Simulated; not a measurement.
# CaI2 (model structure) sheet: optical absorption, part 2 of 2

A sheet has no bulk dielectric constant, so the results for CaI2 (model structure) are given per area. The cell was made here by substitution or stacking, whether or not such a phase is known.

DFT, PBE, plane-wave PAW, default files, scalar-relativistic, independent-particle optical response without local fields.

So far: The starting structure; Relaxation.

### 3. Ground state and bands

First the ground state: is it a metal or has it a gap?

This step: DFT, PBE, plane-wave PAW, default files, scalar-relativistic, ground state.

The cell differs from the one that the last finished run ended in (c 31.197 → 18.530 Å).

Input file input.yaml:

```yaml
crystal:
  lattice:
    - [4.5405305464, 2.9e-09, 0.0]
    - [-2.2702652757, 3.9322147983, 0.0]
    - [0.0, 0.0, 18.53]
  atoms:
    - { symbol: I, position: [0.0, 0.0, 0.5952052484] }
    - { symbol: I, position: [0.6666666667, 0.3333333333, 0.4047947516] }
    - { symbol: Ca, position: [0.3333333333, 0.6666666667, 0.5] }
kpoints:
  mp_grid: { grid: [7, 7, 1] }
  band_path:
    path:
      - [0.0, 0.0, 0.0]
      - [0.5, 0.0, 0.0]
      - [0.33333333, 0.33333333, 0.0]
      - [0.0, 0.0, 0.0]
    npoints: 20
scf:
  occupations: { method: fermi_dirac, width: 0.05 }
  n_extra_bands: 7
hamiltonian:
  xc: pbe
  pseudopotentials: { kind: paw }
output:
  forces: true
  stress: true
  populations: true
  write_bands: true
```

The run is started by

```bash
> dft run input.yaml --threads 4 --pin off --max-ram 8192MiB --backend cpu --events-out ev --progress --plain --runs-dir out
```

Numbers of over 12 decimals in the logs are rounded to 6 here.

Log:

```text
[...]
Crystal: 3 atoms, lattice volume = 330.841 Å³
Basis set: ecut = 420 eV, 6475 PW (Γ), exchange–correlation on 64×64×250 points (8 copies of the dense FFT grid, shifted against one another)
Bands: 29, of which v1, the nominal top of the filled ones, is band 22 counted from 1 (21 counted from 0)
Symmetry: 12 space group operations
[...]
k-points: 8 of 49
[...]
SCF iter   1: F=—  HF=-16847.612156 eV  |F-HF|=—  |Δ(HF+E_count)|=         —  Δρ=5.49e-4  dr2=3.68e-3  ethr=1.77e-3  ⟨swp⟩=13.8  Hψ=1717  notcnv=0
[...]
SCF iter   9: F=-16847.616816 eV  HF=-16847.616816 eV  |F-HF|=1.13e-8  |Δ(HF+E_count)|=   2.49e-8  Δρ=8.68e-7  dr2=1.25e-8  ethr=2.27e-10  ⟨swp⟩=12.4  Hψ=1057  notcnv=0
SCF 1 converged in 9 iterations: F = -16847.616816 eV  dr2 = 1.25e-8
[...]
NSCF: frozen V_eff on 61 k-points
SCF converged after 9 iterations
Free energy (F): -16847.616816 eV
[...]
Internal energy: -16847.616816 eV  (E = F + TS)
E sigma→0 (E₀):  -16847.616816 eV
Fermi energy:    -0.883625 eV
[...]
--- Forces (eV/Å), atoms counted from 1 ---
  atom   1  I     -0.00000000     0.00000000     0.00081828
  atom   2  I      0.00000000    -0.00000000    -0.00081828
  atom   3  Ca     0.00000000     0.00000000     0.00000000
  max |Σ_I F_I| component: 2.89e-19 eV/Å
--- Stress (GPa, compression-positive) ---
        0.004136      -0.000000       0.000000
       -0.000000       0.004136      -0.000000
        0.000000      -0.000000       0.001360
  P = ⅓ Tr σ = 0.0032 GPa (0.032 kbar)
--- Band table (eV; the first three rows and the last of 8) ---
  k-point 0: bands = [... 18 lower, -3.4655, -3.1404, -2.8382, -2.8382, 1.6687, 1.8127, 1.8127, 2.2084, ... 3 higher]
  k-point 1: bands = [... 18 lower, -3.4836, -3.2663, -3.0236, -2.9560, 1.6139, 2.0074, 2.0926, 2.4006, ... 3 higher]
  k-point 2: bands = [... 18 lower, -3.7870, -3.5165, -3.2018, -3.1098, 1.3111, 2.3764, 2.4014, 2.6863, ... 3 higher]
  k-point 7: bands = [... 18 lower, -4.1904, -3.7524, -3.5587, -3.3969, 1.9811, 2.0768, 2.5284, 2.9908, ... 3 higher]
--- Löwdin populations: 3 sites ---
  site symbol       q [e]
     0      I     17.6203
     1      I     17.6203
     2     Ca      8.4554
  spilling = 0.006910 (of n_electrons = 44.000000)
```

The job ended after 4.4 s (4 threads of Arm Neoverse V2, shared host; peak memory 0.69 GiB; 17 s of CPU time).

In the SCF lines HF is the Harris–Foulkes energy and dr2 the Hartree energy of the density residual, in eV; the loop may stop once dr2 is under the threshold and the program's other checks hold. Hψ counts applications of the Hamiltonian.

Numbers from this step:

- free energy: -16847.6168 eV
- Fermi energy: -0.8836 eV
- gap by band count: 3.947 eV
- electrons: 44
- symmetry operations: 12
- gap on the k-mesh: 3.947 eV
- gap on the path: 3.921 eV
- least direct gap on the path: 4.409 eV

There is a gap, 3.92 eV on the path, so no carriers' term is needed.

Electronic bands along the path, in eV, zero at the Fermi level; v1 is the highest filled band, c1 the lowest empty one:

```tsv
point	v4	v3	v2	v1	c1	c2	c3	c4
Γ	-2.58	-2.26	-1.96	-1.96	2.55	2.70	2.70	3.09
M	-2.65	-2.61	-2.60	-2.58	1.97	3.46	3.62	4.02
K	-3.48	-2.94	-2.59	-2.59	2.97	3.16	3.16	4.01
Γ	-2.58	-2.26	-1.96	-1.96	2.55	2.70	2.70	3.09
```

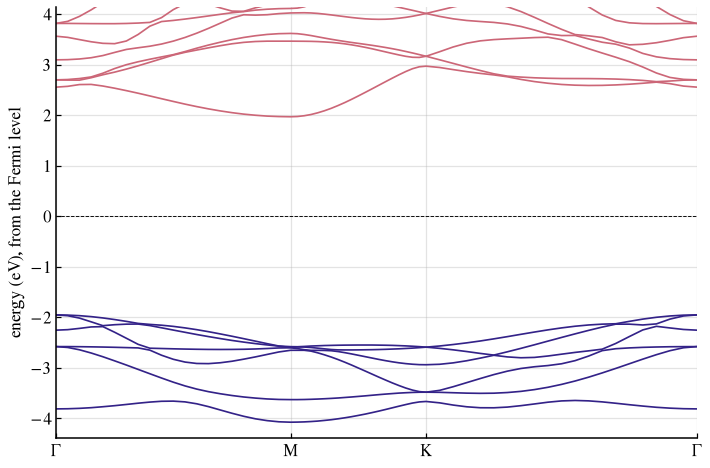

Electronic bands along the path; lines of filled and empty bands in two colours.

### 4. Spectrum

With the density converged, the vertical transitions are summed over the zone.

This step: DFT, PBE, plane-wave PAW, default files, scalar-relativistic, independent-particle optical response without local fields.

input.yaml, the sections that differ from step 3:

```yaml
kpoints:
  mp_grid: { grid: [7, 7, 1] }
scf:
  occupations: { method: fixed }
output:
  optics:
    e_range: [0, 15]
    de: 0.05
    sigma: 0.05
    nscf_kmesh: { grid: [12, 12, 1] }
    bands: { spectra_wanted_up_to: 15 }
# crystal, hamiltonian: as in step 3
```

Log:

```text
[...]
Crystal: 3 atoms, lattice volume = 330.841 Å³
Basis set: ecut = 420 eV, 6475 PW (Γ)
Bands: 27, of which v1, the nominal top of the filled ones, is band 22 counted from 1 (21 counted from 0)
Symmetry: 12 space group operations
[...]
k-points: 8 of 49
[...]
SCF iter   1: F=—  HF=-16847.614843 eV  |F-HF|=—  |Δ(HF+E_count)|=         —  Δρ=3.76e-4  dr2=6.27e-4  ethr=1.77e-3  ⟨swp⟩=8.4  Hψ=1171  notcnv=0  defer=27
[...]
SCF iter  10: F=-16847.616860 eV  HF=-16847.616860 eV  |F-HF|=1.82e-11  |Δ(HF+E_count)|=  7.28e-12  Δρ=8.20e-9  dr2=2.51e-13  ethr=1.00e-12  ⟨swp⟩=18.5  Hψ=1597  notcnv=0
SCF 1 converged in 10 iterations: F = -16847.616860 eV  dr2 = 2.51e-13
[...]
output.optics: what the bands over the 81 summed would add to eps1, eps2 and the energy-loss function is held between a lower and an upper bound (7 Lanczos steps). eps1, eps2 and their loss function (loss_summed_bands) are given on every row as the summed bands alone make them. Along an axis, on a row where the two bounds hold the loss function to about 1 % of the greater of itself and 0.5 % of |1/eps|, its cell (loss_completed) is given, with the completed eps1 and eps2 that it is formed of (a cell that is left empty reads nan in the table and null in the record). The two bounds hold it so along every axis on all 301 rows up to 15.000 eV. [rest of the remark cut]
SCF converged after 10 iterations
Free energy (F): -16847.616860 eV
[...]
Internal energy: -16847.616860 eV  (E = F + TS)
E sigma→0 (E₀):  -16847.616860 eV
Fermi energy:    -2.838155 eV
[...]
--- Band table (eV; the first three rows and the last of 8) ---
  k-point 0: bands = [... 18 lower, -3.4655, -3.1404, -2.8382, -2.8382, 1.6686, 1.8126, 1.8126, 2.2084, ... 1 higher]
  k-point 1: bands = [... 18 lower, -3.4836, -3.2663, -3.0236, -2.9560, 1.6138, 2.0072, 2.0925, 2.4007, ... 1 higher]
  k-point 2: bands = [... 18 lower, -3.7871, -3.5165, -3.2018, -3.1098, 1.3110, 2.3764, 2.4013, 2.6863, ... 1 higher]
  k-point 7: bands = [... 18 lower, -4.1904, -3.7524, -3.5587, -3.3969, 1.9810, 2.0767, 2.5283, 2.9907, ... 1 higher]
```

Wall time 39 s (4 threads); peak memory 1.3 GiB; 2.4 min of CPU time.

This step gave:

| Property | Result |
| --- | --- |
| static polarisability along x | 1.798 Å |
| onset (0.5 % absorbance, or the direct gap if higher) | 4.409 eV |
| strongest absorbance peak | 6.608 eV |
| peak absorbance | 18.54 % |
| least direct gap on the mesh | 4.409 eV |
| bands summed | 81 |
| spectra valid up to | 19.58 eV |
| program's estimate of the k-sum error in Im epsilon | 0.06 % |
| electrons in the f-sum | 24.07 |

The absorbance of the free sheet, E ∥ x or y has structure finer than the step of the table below, so its rows give means over 1 eV, whole bins alone (the curve runs from 0 to 15 eV). Peaks (eV: height): 4.6: 17.5, 5.5: 12.4, 6.0: 16.3, 6.6: 18.5, 8.0: 11.4, 9.6: 10.7, 10.1: 12.1.

The absorbance of the free sheet, E ∥ x or y by photon energy; means over each step:

```tsv
photon energy (eV)	absorbance of the free sheet, E ∥ x or y (%)
3	0
4	0.376
5	9.02
6	12.3
7	13.5
8	9.41
9	8.90
10	9.19
11	5.74
12	3.75
13	4.17
14	2.94
```

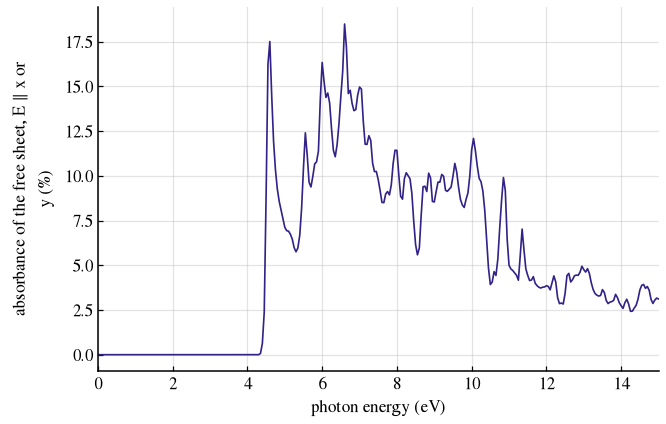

Absorbance of the free sheet, E ∥ x or y, plotted against photon energy.

The Im polarisability per area, E ∥ x or y has structure finer than the step of the table below, so its rows give means over 0.5 eV, whole bins alone (the curve runs from 0 to 15 eV). Peaks (eV: height): 4.60: 7.35, 5.55: 4.04, 6.00: 5.17, 6.60: 5.47, 10.05: 2.16, 10.85: 1.60.

Im polarisability per area, E ∥ x or y against photon energy; means over each step:

```tsv
photon energy (eV)	Im polarisability per area, E ∥ x or y (Å)
4.0	0
4.5	3.10
5.0	2.60
5.5	2.76
6.0	4.06
6.5	4.02
7.0	3.56
7.5	2.31
8.0	2.17
8.5	1.64
9.0	1.83
9.5	1.74
10.0	1.76
10.5	0.956
11.0	0.979
11.5	0.698
12.0	0.528
12.5	0.478
13.0	0.573
13.5	0.393
14.0	0.340
14.5	0.368
```

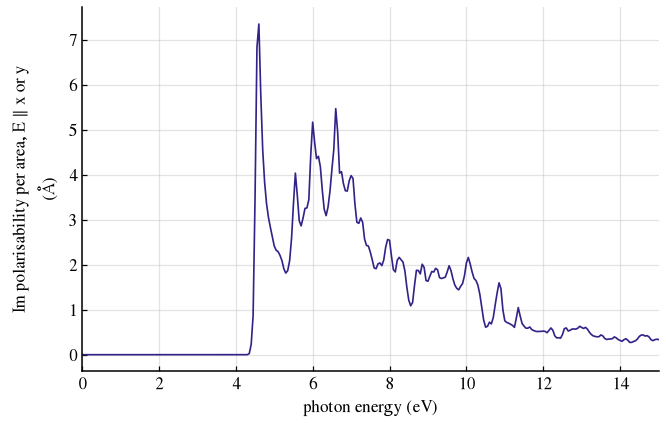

Im polarisability per area, E ∥ x or y against photon energy.

The Re polarisability per area, E ∥ x or y by photon energy:

```tsv
photon energy (eV)	Re polarisability per area, E ∥ x or y (Å)
0	1.80
1	1.84
2	2.00
3	2.36
4	3.48
5	1.74
6	2.12
7	-0.570
8	-0.889
9	-0.498
10	-0.613
11	-1.34
12	-0.771
13	-0.674
14	-0.582
15	-0.497
```

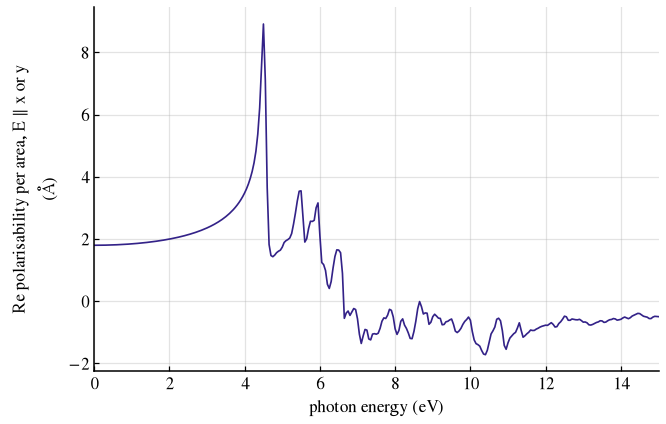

Re polarisability per area, E ∥ x or y against photon energy.

### 5. Static response with local fields

A static field by perturbation theory: the induced potential is included, and the Born charges come with it.

This step: DFT, PBE, plane-wave PAW, default files, scalar-relativistic, static field response by perturbation theory with local fields.

input.yaml, the sections that differ from step 4:

```yaml
crystal:
  lattice:
    - [4.5405305464, 2.9e-09, 0.0]
    - [-2.2702652757, 3.9322147983, 0.0]
    - [0.0, 0.0, 18.53]
  atoms:
    - { symbol: I, position: [0.0, 0.0, 0.5952052484] }
    - { symbol: I, position: [0.6666666667, 0.3333333333, 0.4047947516] }
    - { symbol: Ca, position: [0.3333333333, 0.6666666667, 0.5] }
  periodic: [true, true, false]
dielectric: {}
# kpoints, scf, hamiltonian: as in step 4
# output: removed
```

Log:

```text
[...]
Warning: crystal.symmetry: narrowed to the stabiliser of the run's FFT grids — unitary ops 12 → 6. A dielectric: run reduces its k-points by its symmetry operations and, unless it solves one direction alone, fills in the field directions that it does not solve by them, which is exact only for operations that map its FFT grids onto themselves: under any other, a row that it fills in would bear another direction's share of the grids' error, or an atom's Born charges a like atom's. Excluded: 6 operations. The run can therefore solve more perturbations, solve them on more k-points, or both, and cost more. [rest of the remark cut]
[...]
Crystal: 3 atoms, lattice volume = 550.925 Å³
Basis set: ecut = 420 eV, 10813 PW (Γ), exchange–correlation on 64×64×432 points (8 copies of the dense FFT grid, shifted against one another)
Bands: 27, of which v1, the nominal top of the filled ones, is band 22 counted from 1 (21 counted from 0)
Symmetry: 12 space group operations
k-points: 16 of 49 (irreducible under 2 space group operations, time reversal used)
[...]
SCF iter   1: F=—  HF=-16847.615722 eV  |F-HF|=—  |Δ(HF+E_count)|=         —  Δρ=2.88e-4  dr2=5.06e-4  ethr=1.77e-3  ⟨swp⟩=10.8  Hψ=2763  notcnv=0  defer=53
[...]
SCF iter  10: F=-16847.616819 eV  HF=-16847.616819 eV  |F-HF|=5.09e-11  |Δ(HF+E_count)|=  3.17e-10  Δρ=1.42e-8  dr2=1.62e-12  ethr=1.00e-12  ⟨swp⟩=26.8  Hψ=3521  notcnv=0
SCF 1 converged in 10 iterations: F = -16847.616819 eV  dr2 = 1.62e-12
[...]
DFPT response loops at Γ: preconditioner auto → none (the input reference at scf.mixing.eps_inf says where Resta's filter doesn't serve); β = 0.50; Broyden in place of MSR1
── the response to a field inside a basis, on 8×8×1 k-points: an SCF that follows is theirs, and a resumed run solves both again ──
Bands: 23, of which v1, the nominal top of the filled ones, is band 22 counted from 1 (21 counted from 0)
k-points: 20 of 64 (irreducible under 2 space group operations, time reversal used)
[...]
Eigensolver: Dense (20 Hₖ)
SCF iter   1: F=—  HF=-16847.609010 eV  |F-HF|=—  |Δ(HF+E_count)|=         —  Δρ=3.68e-5  dr2=1.69e-6  ethr=1.00e-1
[...]
SCF iter   3: F=-16847.609015 eV  HF=-16847.609015 eV  |F-HF|=1.94e-8  |Δ(HF+E_count)|=   1.58e-6  Δρ=1.58e-6  dr2=8.89e-9  ethr=1.04e-9
SCF 1 converged in 3 iterations: F = -16847.609015 eV  dr2 = 8.89e-9
[...]
SCF converged after 10 iterations
Free energy (F): -16847.616819 eV
[...]
Internal energy: -16847.616819 eV  (E = F + TS)
E sigma→0 (E₀):  -16847.616819 eV
Fermi energy:    -6.736371 eV
[...]
--- Band table (eV; the first three rows and the last of 16) ---
  k-point 0: bands = [... 18 lower, -7.3637, -7.0386, -6.7364, -6.7364, -2.2295, -2.0856, -2.0856, -1.6886, ... 1 higher]
  k-point 1: bands = [... 18 lower, -7.3818, -7.1645, -6.9218, -6.8542, -2.2844, -1.8910, -1.8057, -1.4968, ... 1 higher]
  k-point 2: bands = [... 18 lower, -7.6853, -7.4148, -7.1000, -7.0080, -2.5872, -1.5218, -1.4970, -1.2122, ... 1 higher]
  k-point 15: bands = [... 18 lower, -7.7205, -7.5608, -7.3602, -7.1337, -2.3982, -1.7270, -1.2386, -1.0101, ... 1 higher]
--- Dielectric response (ions clamped): 3 representative field directions + reference, inside a basis on a mesh of 64 k-points (Σ response iterations 18) ---
  ε∞ (high-frequency dielectric tensor):
        1.627638     0.000000     0.000000
        0.000000     1.627638    -0.000000
        0.000000    -0.000000     1.164582
  α∞ (the layer's polarisability for a field applied outside it; Å, Gaussian; ε∞ is over the cell's 30.857 Å):
        1.541160     0.000000     0.000000
        0.000000     1.541160    -0.000000
        0.000000    -0.000000     0.404130
  Born effective charges Z* (e; rows j = field, columns β = displacement):
    site 0:
        -1.24534   -0.00000   -0.00000
        -0.00000   -1.24534    0.00000
        -0.00000    0.00000   -0.22721
    site 1:
        -1.24534   -0.00000   -0.00000
        -0.00000   -1.24534    0.00000
        -0.00000    0.00000   -0.22721
    site 2:
         2.49068    0.00000    0.00000
         0.00000    2.49068   -0.00000
         0.00000   -0.00000    0.45442
  Z* charge neutrality: 1.832e-3 e pre-enforcement
  solved inside a basis spanned on kpoints, on 8×8×1 k-points, its susceptibility summed on 12×12×1: ε∞ is read to err by 2.6e-3, Z* by 1.9e-2 e (field_mesh: kpoints solves on kpoints); Z* is corrected for what the basis lacks
```

The job ended after 64 s (4 threads; peak memory 1.8 GiB).

This step gave:

```
static polarisability along x : 1.541 Å
```

Polarisability per area with local fields (Å):

```
1.54 0.00 0.00
0.00 1.54 0.00
0.00 0.00 0.40
```

Diagonal elements. Born, by row:

```tsv
atom	Z*xx (e)	Z*yy (e)	Z*zz (e)
I1	-1.245	-1.245	-0.227
I2	-1.245	-1.245	-0.227
Ca3	2.491	2.491	0.454
```

The principal values of the polarisability per area with local fields are 0.40, 1.54 and 1.54 Å.

### 6. Summary of results

| Property | Result |
| --- | --- |
| gap on the path | 3.92 eV |
| least direct gap on the path | 4.41 eV |
| static polarisability along x | 1.80 Å |
| onset (0.5 % absorbance, or the direct gap if higher) | 4.41 eV |
| strongest absorbance peak | 6.61 eV |
| peak absorbance | 18.5 % |
| static polarisability along x (static response with local fields) | 1.54 Å |

**Reading.** At this level (PBE, independent particles) the CaI2 sheet has a static in-plane polarisability of 1.80 Å (1.54 Å with local fields) and absorbs 0.0 % of green light at normal incidence. The gap is indirect (3.92 eV), so absorption without phonons can begin only at the direct gap of 4.41 eV. In the base run the highest peak of the absorbance is 18.5 % of normally incident light, at 6.61 eV (E ∥ x, up to 15 eV). With local fields and the functional's kernel the static response is 1.54 against 1.80 for independent particles (-14 %). In the base spectrum excitons and phonon-assisted transitions are missing, and so are local fields; PBE gaps are as a rule too small, which pulls the onset down and the polarisability up. In the base run ε includes the program's bounded estimate of what the bands above those summed add. Spin-orbit coupling is left out although heavy atoms are present. In the base run the cell is 18.5 Å high, and the in-plane polarisability is (ε − 1) times that height over 4π; a run in another cell uses its own height.

[Logs are printed without paths, hosts, clocks, repeated set-up lines and the standing remarks that a program may print on its own settings, such as how far it seeks lower states.]

[Hosts, paths, dates, database ids (printed as entryN), source tags and the programs' standing remarks are cut or masked in the printed files.]
